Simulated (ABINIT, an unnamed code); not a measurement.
## YbP (Fm-3m): from the cell to the phonon bands

How does YbP (Fm-3m) vibrate, and is this structure a minimum?

Main program and level: ABINIT 10.8.3; DFT PBE, scalar-relativistic, plane waves, PseudoDojo norm-conserving, 4f in core pseudopotentials.

### 1. The starting structure

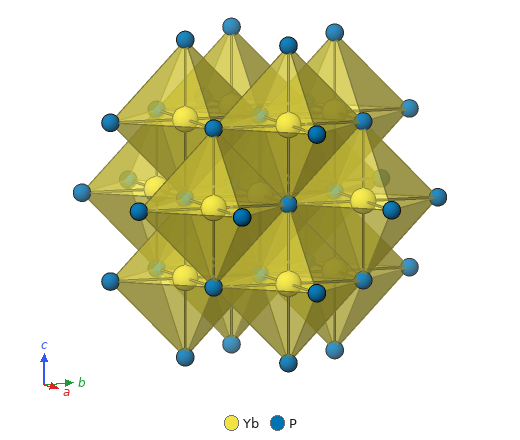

The starting structure, seen slightly off an axis (ytterbium yellow, phosphorus blue). This picture shows the conventional cell, with its axes. Some periodic images of atoms are drawn too.

### 2. A first look

A first run with smearing and empty bands tells whether the crystal has a gap, which decides between fixed occupations and smearing later on.

The input, probe.abi:

```
# ground state
tolvrs 1.0d-08
prtden 1
prtwf 1

# basis, mesh and filling
ecut 19.0
ngkpt 6 6 6
nshiftk 1
shiftk 0.0 0.0 0.0
istwfk *1
occopt 7
tsmear 0.005
nband 14
nstep 100
diemac 9.0
prtebands 0
prtgsr 0

# cell and atoms
acell 3*1.0 Angstrom
rprim 
    0.0 2.77575 2.77575
    2.77575 0.0 2.77575
    2.77575 2.77575 0.0
ntypat 2
znucl 70 15
natom 2
typat 1 2
xred 
    0.5 0.5 0.5
    0.0 0.0 0.0
pp_dirpath "./pseudo"
pseudos "Yb.upf, P.upf"
```

On the command line:

```console
> OMP_NUM_THREADS=1 mpirun -n 4 abinit probe.abi > probe.log
```

Numbers of over 12 decimals in the logs are rounded to 6 here.

probe.abo, the main output file:

```text
[banners, grids, parts of the stress and lines that vanish by symmetry left out]
- input  file    -> probe.abi
- output file    -> probe.abo
- root for input  files -> probei
[...]
Symmetries : space group Fm -3 m (#225); Bravais cF (face-center cubic)
[...]
mpw =        1158          nfft =       27000          nkpt =          16
[...]
== DATASET  1 ==================================================================
[...]
cutoff_energies: {ecut:  19.0, pawecutdg:  -1.0, }
[...]
ETOT  1  -53.579643225876    -5.358E+01 6.484E-02 7.193E+01
 ETOT  2  -53.612507913197    -3.286E-02 9.675E-04 2.218E+01
 ETOT  3  -53.619932697362    -7.425E-03 1.596E-03 9.812E-03
 ETOT  4  -53.619936622032    -3.925E-06 5.198E-04 3.577E-04
 ETOT  5  -53.619936771248    -1.492E-07 7.752E-04 2.122E-06
 ETOT  6  -53.619936771724    -4.753E-10 2.159E-04 1.355E-07
 ETOT  7  -53.619936771747    -2.392E-11 2.766E-04 1.730E-09
 At SCF step    7       vres2   =  1.73E-09 < tolvrs=  1.00E-08 =>converged.
[...]
sigma(1 1)=  1.16915393E-04  sigma(3 2)=  0.00000000E+00
  sigma(2 2)=  1.16915393E-04  sigma(3 1)=  0.00000000E+00
  sigma(3 3)=  1.16915393E-04  sigma(2 1)=  0.00000000E+00
[...]
convergence: {deltae: -2.392E-11, res2:  1.730E-09, residm:  2.766E-04, diffor: null, }
etotal    :  -5.36199368E+01
[...]
sigma(1 1)=  1.16915393E-04  sigma(3 2)=  0.00000000E+00
  sigma(2 2)=  1.16915393E-04  sigma(3 1)=  0.00000000E+00
  sigma(3 3)=  1.16915393E-04  sigma(2 1)=  0.00000000E+00
[...]
- sigma(1 1)=  3.43976963E+00  sigma(3 2)=  0.00000000E+00
- sigma(2 2)=  3.43976963E+00  sigma(3 1)=  0.00000000E+00
- sigma(3 3)=  3.43976963E+00  sigma(2 1)=  0.00000000E+00
[...]
fcart     -0.0000000000E+00 -0.0000000000E+00 -0.0000000000E+00
           strten      1.1691539332E-04  1.1691539332E-04  1.1691539332E-04
================================================================================

[key lines of the parts left out:]
pressure_GPa:  -3.4398E+00
```

Elapsed: 3.6 s, on 4 MPI ranks of Arm Neoverse V2, shared host.

Numbers from this step:

```yaml
volume_per_atom: 21.39 Å³
pressure: -3.440 GPa
gap_on_the_k_mesh: 0 eV
```

No gap opens on this mesh, so smearing is kept; the printed pressure holds the stress of the finite basis too.

### 3. Relaxation

The harmonic expansion needs vanishing forces, and a free crystal bears no stress, so cell and atoms are brought to rest. Stress is more sensitive to the basis than forces are: the last 3 Ha under the cutoff are smoothed with ecutsm, and the cutoff is raised above that of the later runs.

The input, relax.abi:

```
# relaxation
ionmov 2
optcell 2
dilatmx 1.08
ntime 40
tolmxf 1.0d-05
tolvrs 1.0d-14
prtwf 0
prtden 0
chksymtnons 0

# basis, mesh and filling
ecut 25.0
ecutsm 3.0
ngkpt 8 8 8
nshiftk 1
shiftk 0.0 0.0 0.0
istwfk *1
occopt 7
tsmear 0.01
nband 14
nstep 100
diemac 1000000.0
prtebands 0
prtgsr 0

# cell and atoms
acell 3*1.0 Angstrom
rprim 
    0.0 2.77575 2.77575
    2.77575 0.0 2.77575
    2.77575 2.77575 0.0
ntypat 2
znucl 70 15
natom 2
typat 1 2
xred 
    0.5 0.5 0.5
    0.0 0.0 0.0
pp_dirpath "./pseudo"
pseudos "Yb.upf, P.upf"
```

On the command line:

```console
> OMP_NUM_THREADS=1 mpirun -n 4 abinit relax.abi > relax.log
```

relax.abo, the main output file:

```text
[banners, grids, parts of the stress and lines that vanish by symmetry left out]
- input  file    -> relax.abi
- output file    -> relax.abo
- root for input  files -> relaxi
[...]
Symmetries : space group Fm -3 m (#225); Bravais cF (face-center cubic)
[...]
mpw =        2200          nfft =       64000          nkpt =          29
[...]
== DATASET  1 ==================================================================
[...]
cutoff_energies: {ecut:  25.0, pawecutdg:  -1.0, }
[...]
ETOT  1  -53.582335884664    -5.358E+01 5.421E-02 1.642E+02
 ETOT  2  -53.622159705179    -3.982E-02 5.985E-03 2.810E+01
 ETOT  3  -53.626046129948    -3.886E-03 7.813E-04 1.181E-02
 ETOT  4  -53.626047510058    -1.380E-06 7.629E-04 6.337E-05
 ETOT  5  -53.626047516409    -6.351E-09 7.418E-04 4.057E-06
[...]
At SCF step   10       vres2   =  6.65E-16 < tolvrs=  1.00E-14 =>converged.
[...]
sigma(1 1)=  4.29605776E-07  sigma(3 2)=  0.00000000E+00
  sigma(2 2)=  4.29605776E-07  sigma(3 1)=  0.00000000E+00
  sigma(3 3)=  4.29605776E-07  sigma(2 1)=  0.00000000E+00
[...]
convergence: {deltae: -1.663E-12, res2:  6.654E-16, residm:  1.603E-04, diffor: null, }
etotal    :  -5.36260475E+01
[...]
ETOT  1  -53.626047514888    -5.363E+01 8.186E-05 5.708E-05
[...]
At SCF step    7       vres2   =  6.36E-15 < tolvrs=  1.00E-14 =>converged.
[...]
sigma(1 1)=  3.11640172E-07  sigma(3 2)=  0.00000000E+00
  sigma(2 2)=  3.11640172E-07  sigma(3 1)=  0.00000000E+00
  sigma(3 3)=  3.11640172E-07  sigma(2 1)=  0.00000000E+00
[...]
convergence: {deltae:  2.423E-12, res2:  6.360E-15, residm:  7.964E-06, diffor: null, }
etotal    :  -5.36260475E+01
[...]
ETOT  1  -53.626047483354    -5.363E+01 4.185E-06 3.982E-04
[...]
ETOT  7  -53.626047525529     1.833E-12 3.992E-07 4.490E-14
 ETOT  8  -53.626047525530    -1.116E-12 3.332E-07 6.214E-17
 At SCF step    8       vres2   =  6.21E-17 < tolvrs=  1.00E-14 =>converged.
[...]
sigma(1 1)= -2.73509965E-11  sigma(3 2)=  0.00000000E+00
  sigma(2 2)= -2.73509965E-11  sigma(3 1)=  0.00000000E+00
  sigma(3 3)= -2.73509973E-11  sigma(2 1)=  0.00000000E+00
[...]
convergence: {deltae: -1.116E-12, res2:  6.214E-17, residm:  3.332E-07, diffor: null, }
etotal    :  -5.36260475E+01
[...]
At Broyd/MD step   3, gradients are converged :
[...]
sigma(1 1)= -2.73509965E-11  sigma(3 2)=  0.00000000E+00
  sigma(2 2)= -2.73509965E-11  sigma(3 1)=  0.00000000E+00
  sigma(3 3)= -2.73509973E-11  sigma(2 1)=  0.00000000E+00
[...]
- sigma(1 1)= -8.04694098E-07  sigma(3 2)=  0.00000000E+00
- sigma(2 2)= -8.04694098E-07  sigma(3 1)=  0.00000000E+00
- sigma(3 3)= -8.04694124E-07  sigma(2 1)=  0.00000000E+00
[...]
fcart     -0.0000000000E+00 -0.0000000000E+00 -0.0000000000E+00
           strten     -2.7350996468E-11 -2.7350996468E-11 -2.7350997335E-11
================================================================================

[key lines of the parts left out:]
pressure_GPa:   8.0469E-07
Total energy (etotal) [Ha]= -5.36260475255296E+01
```

Elapsed: 24 s, on 4 MPI ranks.

Little changed from the start: no atom moved by 0.005 Å and no cell edge by 0.1 %.

Read from the output:

```
volume per atom : 21.38 Å³
pressure        : 8.05e-7 GPa
```

The volume changes by -0.0 % in this run and stands -0.0 % from the first cell.

### 4. Self-consistent run for the response

First-order wavefunctions inherit every error of the ground state, hence the very tight tolvrs. Smearing stays on, as the first look found no gap above 0.3 eV.

The input, gs.abi:

```
# ground state
tolvrs 1.0d-16
prtden 1
prtwf 1

# basis, mesh and filling
ecut 19.0
ngkpt 8 8 8
nshiftk 1
shiftk 0.0 0.0 0.0
istwfk *1
occopt 7
tsmear 0.01
nband 14
nstep 100
diemac 1000000.0
prtebands 0
prtgsr 0

# cell and atoms
acell 3*1.0 Angstrom
rprim 
    0.0 2.775619733 2.775619733
    2.775619733 0.0 2.775619733
    2.775619733 2.775619733 0.0
ntypat 2
znucl 70 15
natom 2
typat 1 2
xred 
    0.5 0.5 0.5
    0.0 0.0 0.0
pp_dirpath "./pseudo"
pseudos "Yb.upf, P.upf"
```

On the command line:

```console
> OMP_NUM_THREADS=1 mpirun -n 4 abinit gs.abi > gs.log
```

gs.abo, the main output file:

```text
[banners, grids, parts of the stress and lines that vanish by symmetry left out]
- input  file    -> gs.abi
- output file    -> gs.abo
- root for input  files -> gsi
[...]
Symmetries : space group Fm -3 m (#225); Bravais cF (face-center cubic)
[...]
mpw =        1158          nfft =       27000          nkpt =          29
[...]
== DATASET  1 ==================================================================
[...]
cutoff_energies: {ecut:  19.0, pawecutdg:  -1.0, }
[...]
ETOT  1  -53.579432310567    -5.358E+01 7.956E-02 7.182E+01
 ETOT  2  -53.615992153421    -3.656E-02 8.404E-03 1.315E+01
 ETOT  3  -53.620281555704    -4.289E-03 1.203E-02 7.284E-03
 ETOT  4  -53.620286731119    -5.175E-06 1.144E-03 9.975E-05
 ETOT  5  -53.620286760760    -2.964E-08 7.277E-04 1.307E-06
[...]
ETOT 10  -53.620286761090    -8.740E-13 3.674E-05 3.790E-16
 ETOT 11  -53.620286761090     7.105E-15 6.012E-06 1.341E-17
 At SCF step   11       vres2   =  1.34E-17 < tolvrs=  1.00E-16 =>converged.
[...]
sigma(1 1)=  1.21660370E-04  sigma(3 2)=  0.00000000E+00
  sigma(2 2)=  1.21660370E-04  sigma(3 1)=  0.00000000E+00
  sigma(3 3)=  1.21660370E-04  sigma(2 1)=  0.00000000E+00
[...]
convergence: {deltae:  7.105E-15, res2:  1.341E-17, residm:  6.012E-06, diffor: null, }
etotal    :  -5.36202868E+01
[...]
sigma(1 1)=  1.21660370E-04  sigma(3 2)=  0.00000000E+00
  sigma(2 2)=  1.21660370E-04  sigma(3 1)=  0.00000000E+00
  sigma(3 3)=  1.21660370E-04  sigma(2 1)=  0.00000000E+00
[...]
- sigma(1 1)=  3.57937165E+00  sigma(3 2)=  0.00000000E+00
- sigma(2 2)=  3.57937165E+00  sigma(3 1)=  0.00000000E+00
- sigma(3 3)=  3.57937165E+00  sigma(2 1)=  0.00000000E+00
[...]
fcart     -0.0000000000E+00 -0.0000000000E+00 -0.0000000000E+00
           strten      1.2166036968E-04  1.2166036968E-04  1.2166036968E-04
================================================================================

[key lines of the parts left out:]
pressure_GPa:  -3.5794E+00
```

The job ended after 6.5 s (4 MPI ranks).

Read from the output:

```
pressure : -3.579 GPa
```

The cell stands at -3.6 GPa: the relaxation ran with a smoothed and higher cutoff, and the difference is a stress of the finite basis. A stress of this size shows a cutoff too low for these files.

### 5. Linear response at Γ

At q = 0 one unit cell holds all displacements. The response is solved for single atoms along the cell's directions, and symmetry skips those that follow from others. The crystal is treated as a metal, which screens a static field, so no field response is asked.

The input, dfpt_gamma.abi:

```

# common to the responses
getwfk_filepath "gso_WFK"
kptopt 2
nqpt 1
qpt 0.0 0.0 0.0
asr 0
chneut 0

# displacements
rfphon 1
rfatpol 1 2
rfdir 1 1 1
tolvrs 1.0d-10
prtwf 0
prtpot 1

# basis, mesh and filling
ecut 19.0
ngkpt 8 8 8
nshiftk 1
shiftk 0.0 0.0 0.0
istwfk *1
occopt 7
tsmear 0.01
nband 14
nstep 100
diemac 1000000.0
prtebands 0
prtgsr 0

# cell and atoms
acell 3*1.0 Angstrom
rprim 
    0.0 2.775619733 2.775619733
    2.775619733 0.0 2.775619733
    2.775619733 2.775619733 0.0
ntypat 2
znucl 70 15
natom 2
typat 1 2
xred 
    0.5 0.5 0.5
    0.0 0.0 0.0
pp_dirpath "./pseudo"
pseudos "Yb.upf, P.upf"
```

On the command line:

```console
> OMP_NUM_THREADS=1 mpirun -n 4 abinit dfpt_gamma.abi > dfpt_gamma.log
```

dfpt_gamma.abo, the main output file:

```text
[banners, grids, parts of the stress and lines that vanish by symmetry left out]
- input  file    -> dfpt_gamma.abi
- output file    -> dfpt_gamma.abo
- root for input  files -> dfpt_gammai
- root for output files -> dfpt_gammao

 Symmetries : space group Fm -3 m (#225); Bravais cF (face-center cubic)
================================================================================
 Values of the parameters that define the memory need of the present run (RF).
     intxc =       0      iscf =       7    lmnmax =       8     lnmax =       8
     mgfft =      30  mpssoang =       4    mqgrid =    3001     natom =       2
  nloc_mem =       1    nspden =       1   nspinor =       1    nsppol =       1
      nsym =      48    n1xccc =    2501    ntypat =       2    occopt =       7
   xclevel =       2
-    mband =          14        mffmem =           1         mkmem =          65
-   mkqmem =          65        mk1mem =          65           mpw =        1158
      nfft =       27000          nkpt =         260
- my_mband =          14
================================================================================
================================================================================

--------------------------------------------------------------------------------
------------- Echo of variables that govern the present computation ------------
--------------------------------------------------------------------------------
-
- outvars: echo of selected default values
-   iomode0 =  0 , fftalg0 =312 , wfoptalg0 =  0
-
- outvars: echo of global parameters not present in the input file
-  max_nthreads =    1
-
 -outvars: echo values of preprocessed input variables
 [... echo left out ...]
================================================================================

 chkinp: Checking input parameters for consistency.

[...]
== DATASET  1 ==================================================================
-   mpi_nproc: 4, omp_nthreads: 1 (-1 if OMP is not activated)

--- !DatasetInfo
iteration_state: {dtset: 1, }
dimensions: {natom: 2, nkpt: 260, mband: 14, nsppol: 1, nspinor: 1, nspden: 1, mpw: 1158, }
cutoff_energies: {ecut:  19.0, pawecutdg:  -1.0, }
electrons: {nelect:   1.60000000E+01, charge:   0.00000000E+00, occopt:   7.00000000E+00, tsmear:   1.00000000E-02, }
meta: {optdriver: 1, rfphon: 1, }
...

 mkfilename: getwfk from: gso_WFK

 Real(R)+Recip(G) space primitive vectors, cartesian coordinates (Bohr,Bohr^-1):
 R(1)=  0.0000000  5.2451611  5.2451611  G(1)= -0.0953260  0.0953260  0.0953260
 R(2)=  5.2451611  0.0000000  5.2451611  G(2)=  0.0953260 -0.0953260  0.0953260
 R(3)=  5.2451611  5.2451611  0.0000000  G(3)=  0.0953260  0.0953260 -0.0953260
 Unit cell volume ucvol=  2.8860676E+02 bohr^3
 Angles (23,13,12)=  6.00000000E+01  6.00000000E+01  6.00000000E+01 degrees
 setup1 : take into account q-point for computing boxcut.

 getcut: wavevector=  0.0000  0.0000  0.0000  ngfft=  30  30  30
         ecut(hartree)=     19.000   => boxcut(ratio)=   2.06342

--- Pseudopotential description ------------------------------------------------
- pspini: atom type   1  psp file is ./pseudo/Yb.upf

- pspini: atom type   2  psp file is ./pseudo/P.upf

   5.67557437E+02                                ecore*ucvol(ha*bohr**3)
--------------------------------------------------------------------------------

 ==>  initialize data related to q vector <==

 The list of irreducible perturbations for this q vector is:
    1)    idir= 1    ipert=   1
    2)    idir= 1    ipert=   2

[...]
The perturbation idir=   2  ipert=   1 is
 symmetric of a previously calculated perturbation.
 So, its SCF calculation is not needed.

 The perturbation idir=   3  ipert=   1 is
 symmetric of a previously calculated perturbation.
 So, its SCF calculation is not needed.

 The perturbation idir=   2  ipert=   2 is
 symmetric of a previously calculated perturbation.
 So, its SCF calculation is not needed.

 The perturbation idir=   3  ipert=   2 is
 symmetric of a previously calculated perturbation.
 So, its SCF calculation is not needed.

--------------------------------------------------------------------------------
 Perturbation wavevector (in red.coord.)   0.000000  0.000000  0.000000
 Perturbation : displacement of atom   1   along direction   1
 Found     4 symmetries that leave the perturbation invariant.

[...]
dfpt_looppert : total number of electrons, from k and k+q
  fully or partially occupied states are    1.600000E+01 and    1.600000E+01.
 Initialisation of the first-order wave-functions :
  ireadwf=   0

--- !BeginCycle
iteration_state: {dtset: 1, }
solver: {iscf: 7, nstep: 100, nline: 4, wfoptalg: 0, }
tolerances: {tolvrs: 1.00E-10, }
...

     iter   2DEtotal(Ha)        deltaE(Ha) residm    vres2
-ETOT  1   3.764765     -1.363E+03 4.270E+00 4.757E+02
 ETOT  2   3.060128     -7.046E-01 4.337E-02 1.835E+01
 ETOT  3   3.048235     -1.189E-02 7.867E-04 7.919E-01
 ETOT  4   3.047850     -3.846E-04 3.677E-05 3.830E-02
 ETOT  5   3.047834     -1.621E-05 1.111E-06 8.083E-04
[...]
At SCF step    9       vres2   =  7.95E-12 < tolvrs=  1.00E-10 =>converged.
[...]
Mean square residual over all n,k,spin=   20.154E-15; max=  34.130E-13

 Thirteen components of 2nd-order total energy (hartree) are
 1,2,3: 0th-order hamiltonian combined with 1st-order wavefunctions
     kin0=   7.82535697E+02 eigvalue=   1.61919522E+02  local=  -4.02880894E+02
 4,5,6: 1st-order hamiltonian combined with 1st and 0th-order wfs
 loc psp =  -1.96059582E+03  Hartree=   5.21139306E+02     xc=  -1.18203288E+02
 note that "loc psp" includes a xc core correction that could be resolved
 7,8,9: eventually, occupation + non-local contributions
    edocc=   2.74833713E+02     enl0=   1.44553238E+02   enl1=  -7.67198770E+02
 1-9 gives the relaxation energy (to be shifted if some occ is /=2.0)
   erelax=  -1.36389730E+03
 10,11,12 Non-relaxation  contributions : frozen-wavefunctions and Ewald
 fr.local=   8.91737014E+02 fr.nonlo=   3.86929756E+02  Ewald=   4.39230475E+01
 13,14 Frozen wf xc core corrections (1) and (2)
 frxc 1  =  -1.85872742E+02  frxc 2 =   2.30228055E+02
 Resulting in :
 2DEtotal=    0.3047833422E+01 Ha. Also 2DEtotal=    0.829357724514E+02 eV
    (2DErelax=   -1.3638972965E+03 Ha. 2DEnonrelax=    1.3669451299E+03 Ha)
    (  non-var. 2DEtotal :    3.0478343894E+00 Ha)

[...]
Perturbation wavevector (in red.coord.)   0.000000  0.000000  0.000000
 Perturbation : displacement of atom   2   along direction   1
 Found     4 symmetries that leave the perturbation invariant.

--------------------------------------------------------------------------------

--------------------------------------------------------------------------------

 dfpt_looppert : total number of electrons, from k and k+q
  fully or partially occupied states are    1.600000E+01 and    1.600000E+01.
 Initialisation of the first-order wave-functions :
  ireadwf=   0

--- !BeginCycle
iteration_state: {dtset: 1, }
solver: {iscf: 7, nstep: 100, nline: 4, wfoptalg: 0, }
tolerances: {tolvrs: 1.00E-10, }
...

     iter   2DEtotal(Ha)        deltaE(Ha) residm    vres2
-ETOT  1   4.037808     -1.926E+02 1.041E+00 1.424E+03
[...]
ETOT  8   3.046517     -8.583E-12 1.334E-11 4.206E-10
 ETOT  9   3.046517     -8.527E-13 8.335E-13 9.281E-12

 At SCF step    9       vres2   =  9.28E-12 < tolvrs=  1.00E-10 =>converged.
[...]
Mean square residual over all n,k,spin=   39.754E-16; max=  83.345E-14

 Thirteen components of 2nd-order total energy (hartree) are
 1,2,3: 0th-order hamiltonian combined with 1st-order wavefunctions
     kin0=   1.58254633E+02 eigvalue=  -7.15886478E+00  local=  -1.00952013E+02
 4,5,6: 1st-order hamiltonian combined with 1st and 0th-order wfs
 loc psp =  -1.21236496E+02  Hartree=   4.89879855E+01     xc=  -1.83998058E+01
 note that "loc psp" includes a xc core correction that could be resolved
 7,8,9: eventually, occupation + non-local contributions
    edocc=   1.87117775E+01     enl0=   9.41809381E+01   enl1=  -2.66012805E+02
 1-9 gives the relaxation energy (to be shifted if some occ is /=2.0)
   erelax=  -1.93624650E+02
 10,11,12 Non-relaxation  contributions : frozen-wavefunctions and Ewald
 fr.local=   1.95151776E+01 fr.nonlo=   1.39176462E+02  Ewald=   4.39230475E+01
 13,14 Frozen wf xc core corrections (1) and (2)
 frxc 1  =  -2.13740067E+01  frxc 2 =   1.54304867E+01
 Resulting in :
 2DEtotal=    0.3046516955E+01 Ha. Also 2DEtotal=    0.828999495595E+02 eV
    (2DErelax=   -1.9362465039E+02 Ha. 2DEnonrelax=    1.9667116734E+02 Ha)
    (  non-var. 2DEtotal :    3.0465169296E+00 Ha)

[...]
---- first-order wavefunction calculations are completed ----

 ==> Compute Derivative Database <==

 [... matrices left out ...]
  Phonon wavevector (reduced coordinates) :  0.00000  0.00000  0.00000
 Phonon energies in Hartree :
  -5.160832E-06 -5.160832E-06 -5.160831E-06  1.075293E-03  1.075293E-03
   1.075293E-03
 Phonon frequencies in cm-1    :
- -1.132672E+00 -1.132672E+00 -1.132671E+00  2.359995E+02  2.359995E+02
-  2.359995E+02

== END DATASET(S) ==============================================================
================================================================================

 -outvars: echo values of variables after computation
            acell      1.8897261259E+00  1.8897261259E+00  1.8897261259E+00 Bohr
           etotal      3.0465169547E+00
            fcart      0.0000000000E+00  0.0000000000E+00  0.0000000000E+00
           strten      0.0000000000E+00  0.0000000000E+00  0.0000000000E+00
================================================================================
```

It took 25 s on 4 MPI ranks.

Numbers from this step:

- largest acoustic frequency at the zone centre before the sum rule: -1.13 cm⁻¹
- highest optical zone-centre mode (no LO-TO term): 236 cm⁻¹
- lowest optical zone-centre mode: 236 cm⁻¹

The acoustic modes at Γ come out as far as 1.1 cm⁻¹ from zero, where they should vanish, a small numerical error.

[end of part 1 of 3]

[Host names and launcher messages were left out of these logs when they were recorded.]

[Logs are printed without paths, hosts, clocks, repeated set-up lines and the standing remarks that a program may print on its own settings, such as how far it seeks lower states.]

[Hosts, paths, dates, database ids (printed as entryN), source tags and the programs' standing remarks are cut or masked in the printed files.]
